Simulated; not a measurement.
# AlC: the cost of one run

Program: an electronic-structure code. Level of theory: DFT r2SCAN, scalar-relativistic, plane waves, PAW. These are calculated values, not measurements.

2 further runs of the same task are left out: 2 set aside as unsound or not needed.

**1. The structure to begin with**

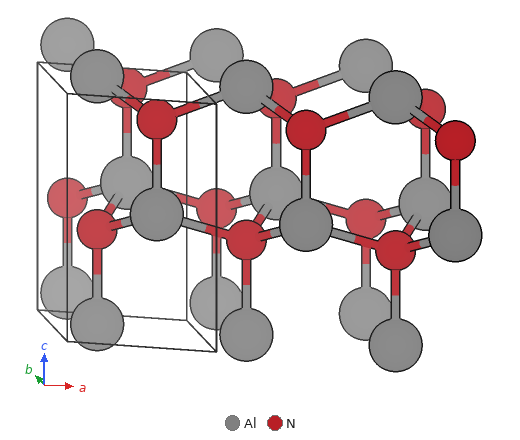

The starting structure, seen slightly off an axis (aluminium grey, nitrogen red). 3×2×1 cells are drawn. Atoms on the faces are drawn again on the opposite ones.

As a file:

```
Al N
1.0
     3.10670    0.00000    0.00000
    -1.55335    2.69048    0.00000
     0.00000    0.00000    4.97857
Al N
2 2
Cartesian
  1.5533 0.8968 2.4853
  0.0000 1.7937 4.9746
  1.5533 0.8968 4.3851
  0.0000 1.7937 1.8958
```

It goes back to an entry of the Materials Project.

It is the result of an earlier relaxation at this level (volume 10.40 Å³/atom; gap on the mesh: 4.88 eV).

**2. The substitution N → C**

AlC starts from the relaxed positions of AlN, with all lengths scaled by 1.016, a guess from tabulated radii.

**3. Quick check of gap, pressure and forces (AlC)**

The input, input.yaml:

```yaml
crystal:
  lattice:
    - [3.1579421895, 0.0, 0.0]
    - [-1.5789710948, 2.7348581598, 0.0]
    - [0.0, 0.0, 5.0606957746]
  atoms:
    - { symbol: Al, position: [0.6666666667, 0.3333333333, 0.499204992] }
    - { symbol: Al, position: [0.3333333333, 0.6666666667, 0.999204992] }
    - { symbol: C, position: [0.6666666667, 0.3333333333, 0.880795008] }
    - { symbol: C, position: [0.3333333333, 0.6666666667, 0.380795008] }
basis:
  ecutwfc: 500
kpoints:
  mp_grid: { grid: [6, 6, 4] }
hamiltonian:
  xc: r2scan
scf:
  occupations: { method: gaussian, width: 0.1 }
output:
  forces: true
  stress: true
  eigenvalues: true
```

The run is started by

```console
> dft run input.yaml --threads 1 --pin off --max-ram 2560MiB --backend cpu --events-out ev --progress --plain --runs-dir out
```

Q: Estimate wall time and peak memory on 1 thread of Intel Xeon Platinum 8488C (Sapphire Rapids), shared host.

About 2 s, with a peak of 0.44 GiB.
